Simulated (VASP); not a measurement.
# SrCl2 with r2SCAN: from relaxation to properties, part 2 of 4

Aim: relax SrCl2, then compute properties on the relaxed cell. The start is a cell from a database of measured crystal structures.

VASP 6.6.1; r2SCAN; plane waves and PAW (Sr_sv, Cl).

So far, gap on the k-mesh (eV): step 2 (full relaxation (r2SCAN)) 5.97.

**4. Bands along the symmetry lines (r2SCAN)**

The mesh alone shows little of the dispersion and can miss band extrema, so KPOINTS_OPT adds a path through the symmetry points after the self-consistent cycle.

INCAR reads:

```
SYSTEM = SrCl2
PREC = Accurate
ENCUT = 400
EDIFF = 1E-06
NELM = 100
ISMEAR = 0
SIGMA = 0.05
LREAL = .FALSE.
ALGO = Normal
METAGGA = R2SCAN
LASPH = .TRUE.
NBANDS = 25
LORBIT = 11
LWAVE = .FALSE.
LCHARG = .FALSE.
KPAR = 2
```

POSCAR reads:

```
SrCl2
1.0
    0.0000000000      3.4972255284      3.4972255284
    3.4972255284      0.0000000000      3.4972255284
    3.4972255284      3.4972255284      0.0000000000
Sr Cl
1 2
Direct
    0.0000000000      0.0000000000      0.0000000000
    0.2500000000      0.2500000000      0.2500000000
    0.7500000000      0.7500000000      0.7500000000
```

KPOINTS reads:

```
Automatic mesh
0
Gamma
7 7 7
0 0 0
```

KPOINTS_OPT reads:

```
Line mode
16
Line-mode
Reciprocal
  0.00000000   0.00000000   0.00000000 GAMMA
  0.50000000   0.00000000   0.50000000 X

  0.50000000   0.00000000   0.50000000 X
  0.50000000   0.25000000   0.75000000 W

  0.50000000   0.25000000   0.75000000 W
  0.37500000   0.37500000   0.75000000 K

  0.37500000   0.37500000   0.75000000 K
  0.00000000   0.00000000   0.00000000 GAMMA

  0.00000000   0.00000000   0.00000000 GAMMA
  0.50000000   0.50000000   0.50000000 L

  0.50000000   0.50000000   0.50000000 L
  0.62500000   0.25000000   0.62500000 U

  0.62500000   0.25000000   0.62500000 U
  0.50000000   0.25000000   0.75000000 W

  0.50000000   0.25000000   0.75000000 W
  0.50000000   0.50000000   0.50000000 L

  0.50000000   0.50000000   0.50000000 L
  0.37500000   0.37500000   0.75000000 K

  0.62500000   0.25000000   0.62500000 U
  0.50000000   0.00000000   0.50000000 X
```

The projector-augmented-wave data sets are Sr_sv and Cl (PBE family, release 64).

Command:

```console
mpirun -np 2 vasp_std
```

Output:

```text
[banner, memory and clock lines left out]
running    2 mpi-ranks, on    1 nodes
 distrk:  each k-point on    1 cores,    2 groups
 distr:  one band on    1 cores,    1 groups

 POSCAR found type information on POSCAR SrCl
 POSCAR found :  2 types and       3 ions
 [... a notice as in an earlier step ...]

 LDA part: xc-table for (None), standard interpolation
 POSCAR, INCAR and KPOINTS ok, starting setup
 FFT: planning ... GRIDC
 FFT: planning ... GRID_SOFT
 FFT: planning ... GRID
 WAVECAR not read
 entering main loop
       N       E                     dE             d eps       ncg     rms          rms(c)
DAV:   1     0.811507766262E+02    0.81151E+02   -0.96435E+03  1000   0.717E+02
DAV:   2    -0.350926061837E+02   -0.11624E+03   -0.11137E+03  1330   0.170E+02
DAV:   3    -0.423462285670E+02   -0.72536E+01   -0.72040E+01  1409   0.395E+01
DAV:   4    -0.425588686636E+02   -0.21264E+00   -0.21246E+00  1494   0.611E+00
DAV:   5    -0.425603361954E+02   -0.14675E-02   -0.14675E-02  1372   0.524E-01    0.113E+01
DAV:   6    -0.356988597472E+02    0.68615E+01   -0.19249E+00  1569   0.685E+00    0.698E+00
DAV:   7    -0.356780415657E+02    0.20818E-01   -0.46930E-01  1298   0.376E+00    0.238E+00
DAV:   8    -0.356857208810E+02   -0.76793E-02   -0.33156E-02  1211   0.997E-01    0.108E+00
DAV:   9    -0.356871490212E+02   -0.14281E-02   -0.85359E-03  1168   0.499E-01    0.314E-01
DAV:  10    -0.356872672199E+02   -0.11820E-03   -0.40933E-04  1347   0.108E-01    0.984E-02
DAV:  11    -0.356876997850E+02   -0.43257E-03   -0.29200E-04  1098   0.947E-02    0.315E-02
DAV:  12    -0.356877128827E+02   -0.13098E-04   -0.76931E-06  1406   0.136E-02    0.937E-03
DAV:  13    -0.356877191416E+02   -0.62589E-05   -0.51603E-06  1100   0.123E-02    0.424E-03
DAV:  14    -0.356877188729E+02    0.26867E-06   -0.26057E-07  1128   0.276E-03
   1 F= -.35687719E+02 E0= -.35687719E+02  d E =-.610428E-18
 Start KPOINTS_OPT (optional k-point list driver)
k-point batch [1-20\160]
       N       E                     dE             ncg
DAV:   1    -0.213347203999E+04   -0.98019E+04     1000
DAV:   2    -0.455671192182E+04   -0.24232E+04     1361
DAV:   3    -0.469825396235E+04   -0.14154E+03     1322
DAV:   4    -0.470223326584E+04   -0.39793E+01     1479
DAV:   5    -0.470226244855E+04   -0.29183E-01     1264
DAV:   6    -0.470226320511E+04   -0.75657E-03     1527
DAV:   7    -0.470226320965E+04   -0.45396E-05     1212
DAV:   8    -0.470226320975E+04   -0.96733E-07      926
[...]
k-point batch [141-160\160]
       N       E                     dE             ncg
DAV:   1    -0.216317046954E+04   -0.14719E+05     1000
DAV:   2    -0.456175762875E+04   -0.23986E+04     1329
DAV:   3    -0.469593873745E+04   -0.13418E+03     1340
DAV:   4    -0.470088687862E+04   -0.49481E+01     1495
DAV:   5    -0.470092192230E+04   -0.35044E-01     1315
DAV:   6    -0.470092267007E+04   -0.74776E-03     1535
DAV:   7    -0.470092267475E+04   -0.46852E-05     1258
DAV:   8    -0.470092267483E+04   -0.77440E-07      863
```

Elapsed: 7.4 min, on 2 MPI ranks of AMD EPYC 7R43, shared host; peak memory 0.31 GiB.

Parts of OUTCAR (step 4):

```text
The static configuration has the point symmetry O_h .

 Found     20 irreducible k-points:

   k-points           NKPTS =     20   k-points in BZ     NKDIM =     20   number of bands    NBANDS=     25

   NELECT =      24.0000    total number of electrons

 E-fermi :  -0.0080

 k-point     1 :       0.0000    0.0000    0.0000
  band No.  band energies     occupation
    ...
      8      -2.3930      2.00000
      9      -2.3930      2.00000
     10      -0.6142      2.00000
     11      -0.6142      2.00000
     12      -0.6142      2.00000
     13       5.6658      0.00000
     14       6.4206      0.00000
     15       6.4206      0.00000
     16       9.3407      0.00000
     17       9.3407      0.00000
    ...

 k-point     2 :       0.1429    0.0000    0.0000
  band No.  band energies     occupation
    ...
      8      -2.3181      2.00000
      9      -2.2560      2.00000
     10      -0.8396      2.00000
     11      -0.7240      2.00000
     12      -0.7240      2.00000
     13       6.1008      0.00000
     14       6.5732      0.00000
     15       6.5732      0.00000
     16       8.4986      0.00000
     17       9.1618      0.00000
    ...

  Total        0.0022824      0.0022824      0.0022824      0.0000000     -0.0000000      0.0000000
  in kB        0.0427468      0.0427468      0.0427468      0.0000000     -0.0000000      0.0000000
  external PRESSURE =       0.0427468 kB  Pullay stress =       0.0000000 kB

 POSITION                                       TOTAL-FORCE (eV/Angst)
 -----------------------------------------------------------------------------------
      0.00000      0.00000      0.00000         0.000000     -0.000000      0.000000
      1.74861      1.74861      1.74861        -0.000000     -0.000000     -0.000000
      5.24584      5.24584      5.24584         0.000000      0.000000      0.000000
 -----------------------------------------------------------------------------------
    total drift:                                0.000000     -0.000000      0.000000

  FREE ENERGIE OF THE ION-ELECTRON SYSTEM (eV)
  ---------------------------------------------------
  free  energy   TOTEN  =       -35.6877188729 eV

  energy  without entropy=      -35.6877188729  energy(sigma->0) =      -35.68771887

[... 10 parts as in an earlier step ...]

[... 3 further parts left out ...]
```

This step gave:

| Property | Result |
| --- | --- |
| bands | 25 |
| pressure | 0.004275 GPa |
| least gap on mesh and path | 5.935 eV |
| least direct gap on mesh and path | 5.992 eV |
| valence top at k | 0.5, 0, 0.5 |
| least direct gap at k | 0.5, 0, 0.5 |

The electronic bands at the labelled points (eV, zero at the valence-band top; v1 is the highest filled band, c1 the lowest empty one):

```tsv
point	v4	v3	v2	v1	c1	c2	c3	c4
Γ	-2.12	-0.35	-0.35	-0.35	5.93	6.69	6.69	9.61
X	-1.90	-0.39	-0.39	0.00	5.99	7.76	8.20	8.68
W	-1.22	-1.22	-0.30	-0.11	6.68	7.61	7.92	7.92
K	-1.74	-0.71	-0.54	-0.11	6.43	7.83	7.90	8.28
Γ	-2.12	-0.35	-0.35	-0.35	5.93	6.69	6.69	9.61
L	-1.47	-1.33	-1.06	-1.06	7.28	7.28	8.22	8.22
U	-1.74	-0.71	-0.54	-0.11	6.43	7.83	7.90	8.28
W	-1.22	-1.22	-0.30	-0.11	6.68	7.61	7.92	7.92
L	-1.47	-1.33	-1.06	-1.06	7.28	7.28	8.22	8.22
K	-1.74	-0.71	-0.54	-0.11	6.43	7.83	7.90	8.28
jump to U	-1.74	-0.71	-0.54	-0.11	6.43	7.83	7.90	8.28
X	-1.90	-0.39	-0.39	0.00	5.99	7.76	8.20	8.68
```

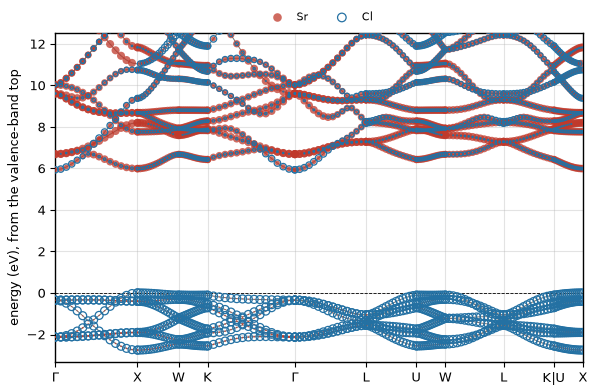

Electronic bands along the path; dots are coloured as in the legend, and their area grows with the weight.

The path lowers the gap by 0.03 eV against the mesh alone, so a band edge lies off the mesh.

On this path the gap is indirect, 5.93 eV, with the valence top at X and the conduction bottom at Γ. The least direct gap is 5.99 eV.

**5. Total and projected DOS (r2SCAN)**

Here the states are counted by energy and projected on the atoms. The mesh is finer than in the run before.

Changes to INCAR since step 4:

```diff
@@ -5,3 +5,3 @@
 NELM = 100
-ISMEAR = 0
+ISMEAR = -5
 SIGMA = 0.05
@@ -16 +16,2 @@
 KPAR = 2
+NEDOS = 2001
```

POSCAR is that of step 4.

KPOINTS reads:

```
Automatic mesh
0
Gamma
10 10 10
0 0 0
```

Command:

```console
mpirun -np 2 vasp_std
```

Output:

```text
[... set-up lines as in an earlier step ...]
 entering main loop
       N       E                     dE             d eps       ncg     rms          rms(c)
DAV:   1     0.823460183960E+02    0.82346E+02   -0.96635E+03  2350   0.715E+02
DAV:   2    -0.352529893841E+02   -0.11760E+03   -0.11358E+03  3102   0.172E+02
DAV:   3    -0.424045009165E+02   -0.71515E+01   -0.71007E+01  3323   0.391E+01
DAV:   4    -0.425586556532E+02   -0.15415E+00   -0.15401E+00  3426   0.534E+00
DAV:   5    -0.425603018585E+02   -0.16462E-02   -0.16462E-02  3276   0.519E-01    0.113E+01
DAV:   6    -0.356988655188E+02    0.68614E+01   -0.19332E+00  3727   0.685E+00    0.698E+00
DAV:   7    -0.356780366794E+02    0.20829E-01   -0.46901E-01  3086   0.376E+00    0.237E+00
DAV:   8    -0.356856531747E+02   -0.76165E-02   -0.33212E-02  2882   0.997E-01    0.109E+00
DAV:   9    -0.356871102063E+02   -0.14570E-02   -0.84656E-03  2689   0.498E-01    0.314E-01
DAV:  10    -0.356872295255E+02   -0.11932E-03   -0.40776E-04  3196   0.109E-01    0.984E-02
DAV:  11    -0.356876615102E+02   -0.43198E-03   -0.29010E-04  2639   0.945E-02    0.316E-02
DAV:  12    -0.356876749151E+02   -0.13405E-04   -0.77907E-06  3380   0.136E-02    0.920E-03
DAV:  13    -0.356876811055E+02   -0.61904E-05   -0.51231E-06  2634   0.122E-02    0.413E-03
DAV:  14    -0.356876808337E+02    0.27175E-06   -0.25576E-07  2694   0.274E-03
   1 F= -.35687681E+02 E0= -.35687681E+02  d E =0.000000E+00
```

Elapsed: 2.7 min, on 2 MPI ranks; peak memory 0.36 GiB; 5.4 min of CPU time.

From OUTCAR (step 5):

```text
   k-points           NKPTS =     47   k-points in BZ     NKDIM =     47   number of bands    NBANDS=     25

   NELECT =      24.0000    total number of electrons

 E-fermi :  -0.2653

 k-point     2 :       0.1000    0.0000    0.0000
  band No.  band energies     occupation
    ...
      8      -2.3559      2.00000
      9      -2.3235      2.00000
     10      -0.7312      2.00000
     11      -0.6696      2.00000
     12      -0.6696      2.00000
     13       5.8902      0.00000
     14       6.4996      0.00000
     15       6.4996      0.00000
     16       8.7662      0.00000
     17       9.2310      0.00000
    ...

  Total        0.0023025      0.0023025      0.0023025      0.0000000     -0.0000000      0.0000000
  in kB        0.0431236      0.0431236      0.0431236      0.0000000     -0.0000000      0.0000000
  external PRESSURE =       0.0431236 kB  Pullay stress =       0.0000000 kB

 POSITION                                       TOTAL-FORCE (eV/Angst)
 -----------------------------------------------------------------------------------
      0.00000      0.00000      0.00000         0.000000      0.000000      0.000000
      1.74861      1.74861      1.74861        -0.000000     -0.000000      0.000000
      5.24584      5.24584      5.24584         0.000000     -0.000000     -0.000000
 -----------------------------------------------------------------------------------
    total drift:                                0.000000     -0.000000      0.000000

  FREE ENERGIE OF THE ION-ELECTRON SYSTEM (eV)
  ---------------------------------------------------
  free  energy   TOTEN  =       -35.6876808337 eV

  energy  without entropy=      -35.6876808337  energy(sigma->0) =      -35.68768083

[... 9 parts as in an earlier step ...]

[... 7 further parts left out ...]
```

This step gave:

| Property | Result |
| --- | --- |
| irreducible k-points | 47 |
| Fermi energy | -0.2653 eV |
| pressure | 0.004312 GPa |
| valence top at k | 0.5, 0.5, 0 |
| least direct gap at k | 0.5, 0.5, 0 |
| gap on the k-mesh | 5.935 eV |
| least direct gap on the k-mesh | 5.992 eV |

The density of states has structure finer than the step of the table below, so its rows give means over 2 eV, whole bins alone (the curve runs from -12.0 to 10.0 eV). Peaks (eV: height): total -2.0: 10.1, -0.3: 8.84, 8.0: 6.11, 8.8: 5.89; Cl p -2.0: 5.50, -0.3: 6.00; Sr d 6.8: 1.13, 8.0: 2.46, 8.8: 2.75, 9.3: 1.53; Cl s 8.0: 0.272; Sr p -2.0: 0.113, -1.0: 0.0439, 8.0: 0.0538, 9.0: 0.0406.

States under -12.0 eV and over 10.0 eV are left out. The density of states by energy, zero at the valence-band top; means over each step; values in states/eV/cell:

```tsv
energy (eV)	total	Cl p	Sr d	Cl s	Sr p	Sr s
-4	0	0	0	0	0	0
-2	3.59	2.02	0.0427	0.00722	0.0346	0.0146
0	2.42	1.60	0.0231	0.00307	0.0139	9.1e-4
2	0	0	0	0	0	0
4	0	0	0	0	0	0
6	1.03	0.0447	0.273	0.0115	0.00394	0.0116
8	3.62	0.119	1.49	0.0801	0.0239	0.0265
```

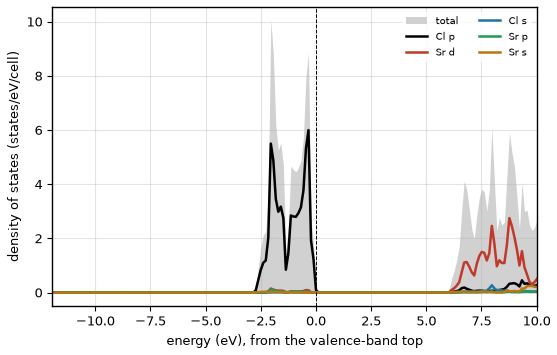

Density of states against energy.

The gap on this mesh is 5.93 eV. In the top eV of the valence band the largest shares in the PAW spheres are Cl p 66 %. The rest lies in smaller channels or between the spheres.

**6. Volume scan with r2SCAN**

An equation of state needs energies on both sides of the minimum, all on one mesh and cutoff.

INCAR reads:

```
SYSTEM = SrCl2
PREC = Accurate
ENCUT = 400
EDIFF = 1E-06
NELM = 100
ISMEAR = 0
SIGMA = 0.05
LREAL = .FALSE.
ALGO = Normal
METAGGA = R2SCAN
LASPH = .TRUE.
NBANDS = 18
LORBIT = 11
LWAVE = .FALSE.
LCHARG = .FALSE.
KPAR = 2
ISIF = 2
```

POSCAR reads:

```
SrCl2
1.0
    0.0000000000      3.4258335467      3.4258335467
    3.4258335467      0.0000000000      3.4258335467
    3.4258335467      3.4258335467      0.0000000000
Sr Cl
1 2
Direct
    0.0000000000      0.0000000000      0.0000000000
    0.2500000000      0.2500000000      0.2500000000
    0.7500000000      0.7500000000      0.7500000000
```

KPOINTS reads:

```
Automatic mesh
0
Gamma
7 7 7
0 0 0
```

Command:

```console
mpirun -np 2 vasp_std
```

Output:

```text
[... set-up lines as in an earlier step ...]
 entering main loop
       N       E                     dE             d eps       ncg     rms          rms(c)
DAV:   1     0.953953211056E+02    0.95395E+02   -0.10289E+04   720   0.999E+02
DAV:   2    -0.351743903328E+02   -0.13057E+03   -0.12753E+03   928   0.215E+02
DAV:   3    -0.423462776279E+02   -0.71719E+01   -0.71490E+01  1052   0.514E+01
DAV:   4    -0.425505208160E+02   -0.20424E+00   -0.20377E+00  1168   0.724E+00
DAV:   5    -0.425532074904E+02   -0.26867E-02   -0.26856E-02  1030   0.851E-01    0.132E+01
DAV:   6    -0.356605528369E+02    0.68927E+01   -0.22602E+00  1144   0.968E+00    0.787E+00
DAV:   7    -0.356338104165E+02    0.26742E-01   -0.56873E-01   970   0.498E+00    0.273E+00
DAV:   8    -0.356436330673E+02   -0.98227E-02   -0.39915E-02   922   0.145E+00    0.916E-01
DAV:   9    -0.356426855039E+02    0.94756E-03   -0.13955E-02   868   0.673E-01    0.246E-01
DAV:  10    -0.356430311594E+02   -0.34566E-03   -0.58392E-04   956   0.154E-01    0.926E-02
DAV:  11    -0.356433903475E+02   -0.35919E-03   -0.30101E-04   806   0.129E-01    0.529E-02
DAV:  12    -0.356434011019E+02   -0.10754E-04   -0.94816E-06  1164   0.226E-02    0.871E-03
DAV:  13    -0.356434059535E+02   -0.48515E-05   -0.47567E-06   798   0.157E-02    0.390E-03
DAV:  14    -0.356434058789E+02    0.74556E-07   -0.19478E-07   868   0.335E-03
   1 F= -.35643406E+02 E0= -.35643406E+02  d E =-.155183E-22
```

The job ended after 75 s (2 MPI ranks; peak memory 0.3 GiB; 2.5 min of CPU time).

From OUTCAR (step 6):

```text
   ENCUT  =  400.0 eV  29.40 Ry    5.42 a.u.   7.90  7.90  7.90*2*pi/ulx,y,z

   NELECT =      24.0000    total number of electrons

 E-fermi :   0.4498

 k-point     1 :       0.0000    0.0000    0.0000
  band No.  band energies     occupation
    ...
      8      -2.1992      2.00000
      9      -2.1992      2.00000
     10      -0.2196      2.00000
     11      -0.2196      2.00000
     12      -0.2196      2.00000
     13       6.3213      0.00000
     14       6.8081      0.00000
     15       6.8081      0.00000
     16       9.8648      0.00000
     17       9.8648      0.00000
    ...

  Total        1.3544386      1.3544386      1.3544386      0.0000000     -0.0000000      0.0000000
  in kB       26.9861636     26.9861636     26.9861636      0.0000000     -0.0000000      0.0000000
  external PRESSURE =      26.9861636 kB  Pullay stress =       0.0000000 kB

 POSITION                                       TOTAL-FORCE (eV/Angst)
 -----------------------------------------------------------------------------------
      0.00000      0.00000      0.00000         0.000000      0.000000      0.000000
      1.71292      1.71292      1.71292        -0.000000     -0.000000     -0.000000
      5.13875      5.13875      5.13875         0.000000      0.000000      0.000000
 -----------------------------------------------------------------------------------
    total drift:                                0.000000     -0.000000      0.000000

  FREE ENERGIE OF THE ION-ELECTRON SYSTEM (eV)
  ---------------------------------------------------
  free  energy   TOTEN  =       -35.6434058789 eV

  energy  without entropy=      -35.6434058789  energy(sigma->0) =      -35.64340588

[... 4 parts as in an earlier step ...]

[... 12 further parts left out ...]
```

The scan keeps the cell's shape and the fractional positions fixed.

This step gave:

```yaml
bands: 18
irreducible_k_points: 20
free_energy_toten: -35.64 eV
fermi_energy: 0.4498 eV
pressure: 2.699 GPa
valence_top_at_k: -0.4286, 0.4286, 0
conduction_bottom_at_k: 0.4286, 0.4286, 0
least_direct_gap_at_k: 0.4286, 0.4286, 0
gap_on_the_k_mesh: 6.063 eV
least_direct_gap_on_the_k_mesh: 6.176 eV
```

The pressure here is 2.70 GPa.

(Continued in part 3 of 4.)

[Lines on the potential files, build, host, timing and source positions are cut from VASP's logs without a mark.]

[Logs are printed without paths, hosts, clocks, repeated set-up lines and the standing remarks that a program may print on its own settings, such as how far it seeks lower states.]

[Hosts, paths, dates, database ids (printed as entryN), source tags and the programs' standing remarks are cut or masked in the printed files.]

[A measured line is paired with the nearest computed mode of its activity, which favours agreement.]

[In band tables of VASP the shares of atoms and orbitals are scaled to a sum of 1 inside the atoms' spheres.]
